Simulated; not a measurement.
# GdBr monolayer: trends of the computed U

Linear response gives U from how a shell's filling answers a small shift of its potential. The runs below do this for GdBr monolayer.

Method: functionals named at each step; plane waves, U on orthogonalised atomic orbitals unless named otherwise, collinear spin, no spin–orbit coupling.

In doubt: warnings of the run leave room for a lower electronic state (in some of the runs), so energies may not be the lowest and differences between runs may mislead.

## Step 1: The structure

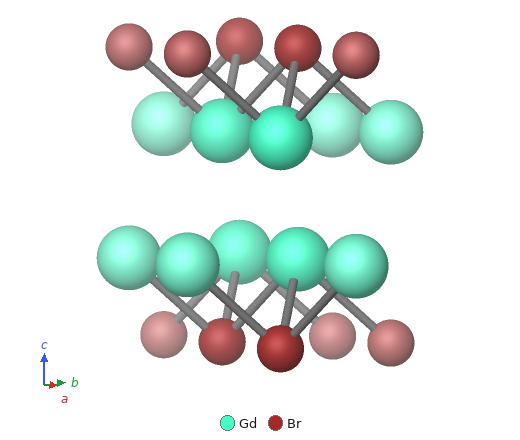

The starting structure, seen from the side, with the c axis up (gadolinium teal, bromine red). 2×1×1 cells are drawn. Some periodic images of atoms are drawn too.

The cell holds 4 atoms: 2 Gd and 2 Br. Its edges and angles: a = 3.864 Å, b = 3.864 Å, c = 21.686 Å, α = 90.0°, β = 90.0°, γ = 120.0°. It derives from GdBr. one layer cut from the bulk crystal, unrelaxed, 15 A of vacuum. Vacuum lies along c.

The cell comes from a database of computed structures, and need not be the one that the compound takes in experiment.

## Step 2: The reference order

The response depends on the magnetic state, so a state is chosen first, with a typed U.

3 starts were run under PBEsol with U = 5.88 eV on Gd f, ortho-atomic projectors; the lowest per atom is taken, and its run is shown. Energies are taken at zero occupation width.

The input, input.yaml:

```yaml
crystal:
  lattice:
    - [3.864205676, 0.0, 0.0]
    - [-1.932102838, 3.346500281, 0.0]
    - [0.0, 0.0, 21.685979]
  atoms:
    - { symbol: Gd, position: [0.333333, 0.666667, 0.434695], spin: 7.0 }
    - { symbol: Gd, position: [0.666666333, 0.333333667, 0.565305], spin: 7.0 }
    - { symbol: Br, position: [0.666666333, 0.333333667, 0.345846] }
    - { symbol: Br, position: [0.333333, 0.666667, 0.654154] }
magnetization:
  spin_polarized: true
kpoints:
  mp_grid: { grid: [8, 8, 1] }
hamiltonian:
  xc: pbesol
  hubbard:
    sites: [{ species: Gd, l: f, u_eff: 5.88 }]
    projectors: ortho-atomic
scf:
  occupations: { method: fermi_dirac, width: 0.05 }
output:
  eigenvalues: true
```

Started as:

```sh
$ dft run input.yaml --threads 4 --pin off --max-ram 8192MiB --backend cpu --events-out ev --progress --plain --runs-dir out
```

Numbers of over 12 decimals in the logs are rounded to 6 here.

The log of the run:

```text
Engine: dft, aarch64-unknown-linux-gnu
Pseudopotentials: kind: paw
Pseudopotential: Gd, paw, valence charge 18, recommended cutoff 420 eV (normal), Gd.paw
Pseudopotential: Br, paw, valence charge 7, recommended cutoff 420 eV (normal), Br.paw
Functional definition: PBEsol
  exchange = pbesol_x
  correlation = pbesol_c
Crystal: 4 atoms, lattice volume = 280.434 Å³
Basis set: ecut = 420 eV, 5497 PW (Γ)
Bands: 39, of which v1, the nominal top of the filled ones, is band 25 counted from 1 (24 counted from 0)
Symmetry: 12 space group operations
Space group: P-3m1 (ITA 164), of the structure as read, at distance tolerance 6.5e-5 Å
Magnetic group: BNS 164.85 (UNI 1315), of the structure as read, at distance tolerance 6.5e-5 Å
k-points: 10 of 64
Non-local potential: Gd, projectors of the file, l = 0: 3, l = 1: 2, l = 2: 2, l = 3: 3
Non-local potential: Br, projectors of the file, l = 0: 2, l = 1: 2, l = 2: 2
PAW form: soft (Blöchl's): semilocal exchange-correlation on the pseudo side does not see the compensation charge
PAW frozen core: Gd, regenerated for the run's functional, and the local potential with it (the file was generated under x = pbe(κ = 0.804, μ = 0.219515), c = pbe(β = 0.066725))
PAW frozen core: Br, regenerated for the run's functional, and the local potential with it (the file was generated under x = pbe(κ = 0.804, μ = 0.219515), c = pbe(β = 0.066725))
PAW one-centre angular grid: Gd, 590 points (default); XC on 64 Gauss nodes
PAW one-centre angular grid: Br, 110 points (default); XC on 64 Gauss nodes
[...]
Absolute magnetization: 15.9999 μB (∫|ρ↑−ρ↓|, with the PAW one-centre terms)
Spin contamination: 0.0221 ħ² per cell (⟨S²⟩ above its minimum at these occupations)
Per-site moments (μB) at R_I (Å): [(7.346066, 1.215989), (7.346066, 1.215989), (-0.00639082, 1.215989), (-0.00639082, 1.215989)]
Free energy (F): -23933.388896 eV
Harris-Foulkes:  -23933.388896 eV  (|F-HF|=1.99e-8)
Internal energy: -23933.371663 eV  (E = F + TS)
E sigma→0 (E₀):  -23933.380279 eV
Entropy (-TS):   -0.017233 eV (-4.308 meV/atom)
Fermi energy:    1.681205 eV
--- Per-component energies (eV) ---
  E_band       = -606.193564
  E_kinetic    = 1076.471458
  E_local      = -31582.331724  (includes V_loc(G=0)·N_el)
  E_nonlocal   = 716.335308
  E_hartree    = 15084.273823
  E_xc         = -987.528796
  E_vxc        = -713.872456  (∫ρ·V_xc dr)
  E_hubbard    = 0.119659  (on-site DFT+U / exact-exchange correction)
  E_vhub       = -40.961356  (the Hubbard potential's part of the band-sum identity)
  E_paw        = -17095.739854  (= ΣΔE_a)
  E_vpaw       = -230.372782  (= ΣTr[D̂ρ^β])
  E_aug_tail   = -0.000000  (compensation charges beyond the density's cutoff)
  E_ewald      = 8853.521581
  E_core_change = 1.506882  (= ΣΔE_core)
  E_smearing   = -0.017233  (= −TS)
  E_closure    = -0.000000  (closes the sum)
  Σ components = -23933.388896   (vs F -23933.388896, Δ=0.00e0)
--- Band table (eV; the first three rows and the last of 20) ---
  k-point 0 ↑: bands = [... 21 lower, -7.0716, -7.0716, -7.0686, -3.9389, -3.5492, -1.8158, -1.8158, -1.7706, ... 10 higher]
  k-point 1 ↑: bands = [... 21 lower, -7.0787, -7.0769, -7.0705, -3.7610, -3.4269, -2.2983, -2.1780, -1.8718, ... 10 higher]
  k-point 2 ↑: bands = [... 21 lower, -7.0902, -7.0868, -7.0708, -3.4028, -3.1750, -3.0471, -2.9664, -2.0115, ... 10 higher]
  k-point 9 ↓: bands = [... 21 lower, 3.9450, 3.9625, 4.0334, 4.0364, 4.0521, 4.0888, 4.0976, 4.1210, ... 10 higher]
Occupation matrices written to <dir>
[key lines of the parts left out:]
SCF converged after 12 iterations
Magnetization: 15.9102 μB (32.9551 up, 17.0449 down)
```

The job ended after 4.5 s (4 threads of Arm Neoverse V2, shared host; peak memory 0.77 GiB).

| start | atoms | final state | energy (meV an atom) |
| --- | --- | --- | --- |
| parallel ++ | 4 | ferromagnetic | 0.0 |
| compensated +− | 4 | antiferromagnetic | 38.6 |
| compensated q=(0,1/2,0) +−−+ | 8 | antiferromagnetic | 77.0 |

Spin moment in the sphere by atom:

| atom | spin moment in the sphere (μB) |
| --- | --- |
| Gd1 | 7.35 |
| Gd2 | 7.35 |
| Br3 | -0.01 |
| Br4 | -0.01 |

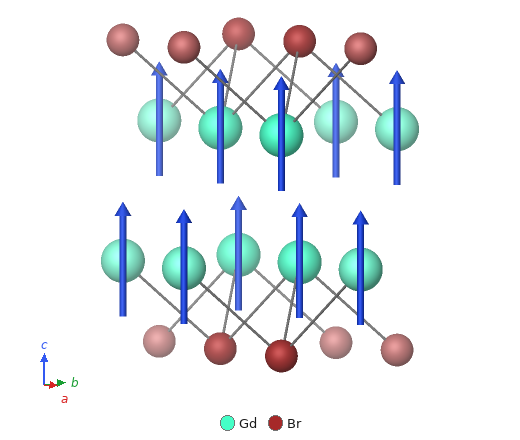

Spin moment in the sphere as arrows, the longest 7.35 μB. Up and down stand for the sign. Arrows give size and sign along the axis of quantisation, drawn up and down the page. 2×1×1 cells are drawn. Some periodic images of atoms are drawn too.

Spin density of the compensated +− start:

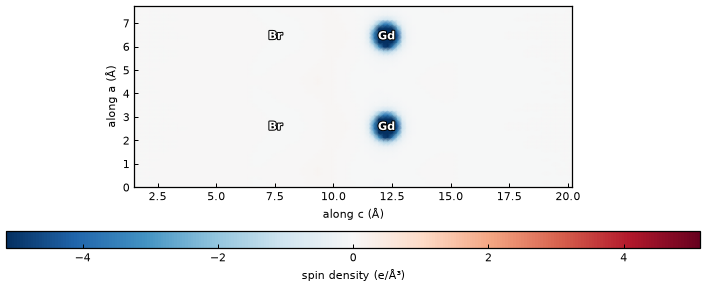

Spin density in the ca plane at fractional y = 0.333, with atoms of Gd and Br within 0.2 Å of it. The far vacuum is left out of the map.

## Step 3: PBE, q-mesh 2×2×1, strain in the plane to area × 0.92

A change of volume alters both the overlap and the screening, so U need not stay put.

The cell differs from that of the last finished run.

The input, input.yaml:

```yaml
crystal:
  lattice:
    - [3.7064158787, 0.0, 0.0]
    - [-1.8532079394, 3.2098503081, 0.0]
    - [0.0, 0.0, 21.685979]
  atoms:
    - { symbol: Gd, position: [0.333333, 0.666667, 0.434695], spin: 8.1 }
    - { symbol: Gd, position: [0.666666333, 0.333333667, 0.565305], spin: 8.1 }
    - { symbol: Br, position: [0.666666333, 0.333333667, 0.345846] }
    - { symbol: Br, position: [0.333333, 0.666667, 0.654154] }
magnetization:
  spin_polarized: true
kpoints:
  mp_grid: { grid: [6, 6, 1] }
hamiltonian:
  xc: pbe
  hubbard:
    sites: [{ species: Gd, l: f, u_eff: linear-response }]
    projectors: ortho-atomic
    lr: { qmesh: [2, 2, 1] }
scf:
  occupations: { method: fermi_dirac, width: 0.05 }
output:
  eigenvalues: true
```

The log of the run:

```text
[...]
davidson cushion auto → on  (block headroom 6 < Hubbard manifold empty extent 7; pin scf.eigensolver.cushion to override)
LR-U cycle 1: input U_eff = [0.000, 0.000] eV
Crystal: 4 atoms, lattice volume = 257.999 Å³
Basis set: ecut = 420 eV, 5053 PW (Γ)
Bands: 40, of which v1, the nominal top of the filled ones, is band 25 counted from 1 (24 counted from 0)
Symmetry: 12 space group operations
[...]
k-points: 7 of 36
[...]
Starting moments: Σ|m| = 16.2 μB on 2 of 4 sites
[...]
iter 1 solved again at ethr=6.38e-3 eV; its pass at ethr=1.00e-1 eV (dr2=3.19e0 eV) is discarded
[...]
SCF iter   5: F=—  HF=-24234.207665 eV  |F-HF|=—  |Δ(HF+E_count)|=    1.36e0  Δρ=2.83e-3 (↑2.83e-3 ↓2.03e-3)  dr2=1.73e-2  dr2_m=1.16e-2  M=15.610 μB ∫|m|=15.656 μB  β_m=0.30  ethr=3.99e-5  ⟨swp⟩=3.9  Hψ=2953  notcnv=0
eigensolver tolerance schedule: the retry pair's looser diagonalisation over-reported the residual by 0.15 of it (diagonalisation noise at 0.16 of the residual, at the tolerance the schedule requests for it); recorded, not acted on — ethr = c·dr2/N_el stays at c = 1.0e-1
SCF iter   6: F=—  HF=-24234.880713 eV  |F-HF|=—  |Δ(HF+E_count)|=   6.73e-1  Δρ=2.35e-3 (↑2.35e-3 ↓9.50e-4)  dr2=2.17e-2  dr2_m=3.30e-3  M=15.617 μB ∫|m|=15.665 μB  β_m=1.00  ethr=3.46e-5  ⟨swp⟩=3.0  Hψ=1468  notcnv=0
[...]
SCF iter   8: F=—  HF=-24235.385666 eV  |F-HF|=—  |Δ(HF+E_count)|=   1.56e-1  Δρ=4.55e-4 (↑4.37e-4 ↓4.55e-4)  dr2=9.21e-5  dr2_m=4.44e-4  M=15.614 μB ∫|m|=15.656 μB  β_m=0.30  ethr=1.11e-6  ⟨swp⟩=4.0  Hψ=1878  notcnv=0
[...]
spin-set hold released at iteration 8 (site moments contracting): the magnetisation degrees of freedom join the quasi-Newton model from the next iteration; the mixer history was flushed
SCF iter   9: F=—  HF=-24235.462863 eV  |F-HF|=—  |Δ(HF+E_count)|=   7.72e-2  Δρ=3.33e-4 (↑3.33e-4 ↓3.10e-4)  dr2=1.66e-4  dr2_m=2.07e-4  M=15.616 μB ∫|m|=15.657 μB  β_m=0.65  ethr=1.84e-7  ⟨swp⟩=4.0  Hψ=1807  notcnv=0
[...]
SCF iter  23: F=-24235.541652 eV  HF=-24235.541652 eV  |F-HF|=1.46e-11  |Δ(HF+E_count)|=    0.00e0  Δρ=4.64e-8 (↑4.64e-8 ↓1.36e-8)  dr2=3.82e-12  dr2_m=1.81e-12  M=15.617 μB ∫|m|=15.658 μB  ethr=1.00e-12  ⟨swp⟩=2.0  Hψ=1102  notcnv=0
SCF 1 converged in 23 iterations: F = -24235.541652 eV  dr2 = 3.82e-12
[...]
LR-U reference ψ shed before the perturbed-orbit SCFs — 0.04 GiB of wavefunction and exchange-operator storage released
NSCF: frozen V_eff on 7 k-points
[...]
DFPT response loops at q = (0, -0.5, 0) (fractional): preconditioner auto → none (partly filled bands, converged f_vac=0.544); β = 0.30; Broyden in place of MSR1
[...]
LR-U cycle 1: largest |computed − input| of the U and V asked for = 4.5561 eV
LR-U result after 1 cycle(s), on the 2×2×1 q mesh at shift [0, 0, 0]:
  orbit [0, 1]: n₀ = 7.1282, χ₀ = -0.5018 eV⁻¹, χ = -0.1517 eV⁻¹, U = 4.556 eV (written back: yes)
  q = [0.0000, 0.0000, 0.0000], weight 0.2500: sites [0] shifted on 7 pairs of k-points with 40 bands, 9 passes, the loops' stops and last bands leave some 8.7e-5 eV⁻¹ in χ
[...]
SCF 2 converged in 21 iterations: F = -24235.264001 eV  dr2 = 1.35e-8
SCF converged after 21 iterations
Magnetization: 15.7198 μB (32.8599 up, 17.1401 down)
Absolute magnetization: 15.8085 μB (∫|ρ↑−ρ↓|, with the PAW one-centre terms)
[...]
Per-site moments (μB) at R_I (Å): [(7.287877, 1.187803), (7.287877, 1.187803), (-0.00554658, 1.187803), (-0.00554658, 1.187803)]
Free energy (F): -24235.264001 eV
[...]
Internal energy: -24235.247468 eV  (E = F + TS)
E sigma→0 (E₀):  -24235.255734 eV
Entropy (-TS):   -0.016533 eV (-4.133 meV/atom)
Fermi energy:    2.213438 eV
[...]
--- Band table (eV; the first three rows and the last of 14) ---
  k-point 0 ↑: bands = [... 21 lower, -5.6215, -5.6146, -5.6114, -3.5627, -3.1824, -1.1050, -1.1050, -1.0553, ... 11 higher]
  k-point 1 ↑: bands = [... 21 lower, -5.6342, -5.6340, -5.6194, -3.2142, -2.9434, -2.0156, -1.8475, -1.2236, ... 11 higher]
  k-point 2 ↑: bands = [... 21 lower, -5.6464, -5.6420, -5.6213, -3.2224, -3.0543, -2.6187, -2.5780, -1.5038, ... 11 higher]
  k-point 6 ↓: bands = [... 21 lower, 4.0750, 4.0750, 4.1868, 4.1868, 4.2066, 4.2550, 4.2550, 4.2686, ... 11 higher]
Occupation matrices written to <dir>
```

Elapsed: 35 s, on 4 threads; peak memory 0.97 GiB; 2.2 min of CPU time.

Bare and screened response, and U:

| site | electrons | χ₀ (1/eV) | χ (1/eV) | U (eV) |
| --- | --- | --- | --- | --- |
| Gd1 and 1 alike | 7.128 | -0.5018 | -0.1517 | 4.56 |

For Gd1 the on-site elements alone give 1/χ₀ − 1/χ = 4.60 eV, the inverses of the full matrices 4.51 eV, and the program reports 4.56 eV, after an interpolation towards a dense mesh that it makes on unshifted meshes and on single cells of several shells. The state, moments and gap printed next belong to the closing SCF at this U.

This step gave:

| Item | Value |
| --- | --- |
| magnetization | 15.72 μB |
| final state | ferromagnetic |
| largest moment | 7.288 μB |

U on Gd is 4.56 eV.

## Step 4: LDA, q-mesh 2×2×1

U mends what the functional lacks, so it depends on the functional.

input.yaml, as its differences from that of step 3:

```diff
@@ -2,4 +2,4 @@
   lattice:
-    - [3.7064158787, 0.0, 0.0]
-    - [-1.8532079394, 3.2098503081, 0.0]
+    - [3.864205676, 0.0, 0.0]
+    - [-1.932102838, 3.346500281, 0.0]
     - [0.0, 0.0, 21.685979]
@@ -15,3 +15,3 @@
 hamiltonian:
-  xc: pbe
+  xc: lda
   hubbard:
```

The log of the run:

```text
[...]
LR-U cycle 1: input U_eff = [0.000, 0.000] eV
Crystal: 4 atoms, lattice volume = 280.434 Å³
Basis set: ecut = 420 eV, 5497 PW (Γ)
Bands: 40, of which v1, the nominal top of the filled ones, is band 25 counted from 1 (24 counted from 0)
Symmetry: 12 space group operations
[...]
k-points: 7 of 36
[...]
Starting moments: Σ|m| = 16.2 μB on 2 of 4 sites
[...]
SCF iter   1: F=—  HF=-23641.823008 eV  |F-HF|=—  |Δ(HF+E_count)|=         —  Δρ=1.23e-1 (↑1.00e-1 ↓1.23e-1)  dr2=2.59e0  dr2_m=3.19e1  M=15.908 μB ∫|m|=16.089 μB  β_m=1.00  ethr=4.44e-3  ⟨swp⟩=5.7  Hψ=3056  notcnv=0
eigensolver tolerance schedule calibrated: the retry pair's looser diagonalisation under-reported the residual by θ = 0.14 (0.10/decade); ethr = c·dr2/N_el runs at the constant in force after the calibration composes with the one it found (an armed cap, an earlier calibration), c = 9.2e-2
[...]
SCF iter   2: F=—  HF=-23637.725242 eV  |F-HF|=—  |Δ(HF+E_count)|=    4.10e0  Δρ=2.40e-2 (↑7.89e-3 ↓2.40e-2)  dr2=2.45e0  dr2_m=3.94e-1  M=14.497 μB ∫|m|=14.568 μB  β_m=0.30  ethr=4.44e-3  ⟨swp⟩=3.4  Hψ=1534  notcnv=0
[...]
SCF iter  15: F=—  HF=-23645.940504 eV  |F-HF|=—  |Δ(HF+E_count)|=   1.11e-3  Δρ=5.36e-5 (↑5.36e-5 ↓2.55e-5)  dr2=1.09e-5  dr2_m=1.86e-6  M=15.508 μB ∫|m|=15.535 μB  β_m=0.30  ethr=7.81e-9  ⟨swp⟩=4.0  Hψ=1731  notcnv=0
[...]
spin-set hold released at iteration 15 (site moments' squared step at or under half its running peak, from the soft ceiling on): the magnetisation degrees of freedom join the quasi-Newton model from the next iteration; the mixer history was flushed
SCF iter  16: F=—  HF=-23645.941054 eV  |F-HF|=—  |Δ(HF+E_count)|=   5.50e-4  Δρ=6.04e-5 (↑2.67e-5 ↓6.04e-5)  dr2=3.57e-6  dr2_m=4.81e-6  M=15.507 μB ∫|m|=15.534 μB  β_m=0.64  ethr=7.81e-9  ⟨swp⟩=3.8  Hψ=1645  notcnv=0
[...]
SCF iter  27: F=-23645.941611 eV  HF=-23645.941611 eV  |F-HF|=2.18e-11  |Δ(HF+E_count)|=   9.66e-9  Δρ=1.41e-8 (↑4.18e-9 ↓1.41e-8)  dr2=7.27e-13  dr2_m=1.18e-13  M=15.509 μB ∫|m|=15.536 μB  ethr=1.00e-12  ⟨swp⟩=2.6  Hψ=1175  notcnv=0
SCF 1 converged in 27 iterations: F = -23645.941611 eV  dr2 = 7.27e-13
[...]
LR-U cycle 1: largest |computed − input| of the U and V asked for = 4.9014 eV
LR-U result after 1 cycle(s), on the 2×2×1 q mesh at shift [0, 0, 0]:
[...]
SCF 2 converged in 16 iterations: F = -23645.611982 eV  dr2 = 4.54e-11
[...]
SCF converged after 16 iterations
an eigenvalue changed by more than its tolerance at an iteration that met the thresholds in force, so the SCF went on 1 time: the last check found none over its tolerance
Magnetization: 15.6502 μB (32.8251 up, 17.1749 down)
Absolute magnetization: 15.7236 μB (∫|ρ↑−ρ↓|, with the PAW one-centre terms)
[...]
Per-site moments (μB) at R_I (Å): [(7.300033, 1.215989), (7.300033, 1.215989), (-0.00492077, 1.215989), (-0.00492077, 1.215989)]
Free energy (F): -23645.611982 eV
[...]
Internal energy: -23645.596856 eV  (E = F + TS)
E sigma→0 (E₀):  -23645.604419 eV
Entropy (-TS):   -0.015126 eV (-3.781 meV/atom)
Fermi energy:    1.395750 eV
[...]
--- Band table (eV; the first three rows and the last of 14) ---
  k-point 0 ↑: bands = [... 21 lower, -6.7809, -6.7752, -6.7752, -4.0835, -3.7079, -1.9951, -1.9951, -1.9488, ... 11 higher]
  k-point 1 ↑: bands = [... 21 lower, -6.7946, -6.7840, -6.7751, -3.7867, -3.5073, -2.7455, -2.6121, -2.0911, ... 11 higher]
  k-point 2 ↑: bands = [... 21 lower, -6.7956, -6.7900, -6.7759, -3.7758, -3.6194, -3.2292, -3.1912, -2.3137, ... 11 higher]
  k-point 6 ↓: bands = [... 21 lower, 3.0704, 3.0704, 3.1690, 3.1727, 3.1727, 3.2150, 3.2150, 3.2394, ... 11 higher]
Occupation matrices written to <dir>
```

Wall time 41 s (4 threads); peak memory 1 GiB; 2.6 min of CPU time.

Site by site:

| site | electrons | χ₀ (1/eV) | χ (1/eV) | U (eV) |
| --- | --- | --- | --- | --- |
| Gd1 and 1 alike | 7.167 | -1.066 | -0.1703 | 4.90 |

For Gd1 the on-site elements alone give 1/χ₀ − 1/χ = 4.93 eV, the inverses of the full matrices 4.87 eV, and the program reports 4.90 eV, after an interpolation towards a dense mesh that it makes on unshifted meshes and on single cells of several shells. The state, moments and gap printed next belong to the closing SCF at this U.

This step gave:

| Item | Value |
| --- | --- |
| magnetization | 15.65 μB |
| final state | ferromagnetic |
| largest moment | 7.3 μB |

U on Gd is 4.90 eV. No earlier run differs from this one in a single respect, so no shift is read off.

## Step 5: PBE, q-mesh 2×2×1, from U = 1.5 eV

The response is now measured on a state that already has a U. Where the value that comes out equals the one put in, U is self-consistent.

input.yaml, as its differences from that of step 4:

```diff
@@ -15,5 +15,5 @@
 hamiltonian:
-  xc: lda
+  xc: pbe
   hubbard:
-    sites: [{ species: Gd, l: f, u_eff: linear-response }]
+    sites: [{ species: Gd, l: f, u_eff: linear-response, starting_u: 1.5 }]
     projectors: ortho-atomic
```

The log of the run:

```text
[...]
LR-U cycle 1: input U_eff = [1.500, 1.500] eV
Crystal: 4 atoms, lattice volume = 280.434 Å³
Basis set: ecut = 420 eV, 5497 PW (Γ)
Bands: 40, of which v1, the nominal top of the filled ones, is band 25 counted from 1 (24 counted from 0)
Symmetry: 12 space group operations
[...]
k-points: 7 of 36
[...]
Starting moments: Σ|m| = 16.2 μB on 2 of 4 sites
[...]
k-point 1 ↑: bands = [... 21 lower, -6.1677, -6.1647, -6.1547, -3.5494, -3.2605, -2.4793, -2.3516, -1.8457, ... 11 higher]
  k-point 2 ↑: bands = [... 21 lower, -6.1736, -6.1718, -6.1554, -3.5031, -3.3429, -2.9841, -2.9439, -2.0646, ... 11 higher]
  k-point 6 ↓: bands = [... 21 lower, 3.2558, 3.2558, 3.3422, 3.3482, 3.3482, 3.3836, 3.3836, 3.4090, ... 11 higher]
Occupation matrices written to <dir>
[key lines of the parts left out:]
SCF converged after 16 iterations
Magnetization: 15.9011 μB (32.9505 up, 17.0495 down)
Free energy (F): -24235.426536 eV
Fermi energy:    1.802696 eV
```

It took 36 s on 4 threads; peak memory 1 GiB; 2.3 min of CPU time.

Site by site:

| site | electrons | χ₀ (1/eV) | χ (1/eV) | U (eV) |
| --- | --- | --- | --- | --- |
| Gd1 and 1 alike | 7.058 | -0.1729 | -0.1001 | 4.21 |

For Gd1 the on-site elements alone give 1/χ₀ − 1/χ = 4.21 eV, the inverses of the full matrices 4.20 eV, and the program reports 4.21 eV, after an interpolation towards a dense mesh that it makes on unshifted meshes and on single cells of several shells. The state, moments and gap printed next belong to the closing SCF at this U.

This step gave:

* magnetization: 15.90 μB
* final state: ferromagnetic
* largest moment: 7.339 μB

U on Gd is 4.21 eV. No earlier run differs from this one in a single respect, so no shift is read off.

[end of part 1 of 3]

[Logs and program files are shortened in this print: banners, set-up blocks, solver, clock and traceback lines can be left out without a mark of their own.]

[Logs are printed without paths, hosts, clocks, repeated set-up lines and the standing remarks that a program may print on its own settings, such as how far it seeks lower states.]

[Hosts, paths, dates, database ids (printed as entryN), source tags and the programs' standing remarks are cut or masked in the printed files.]

[Where a cell is said to come from a database of computed structures, the database is the Materials Project.]
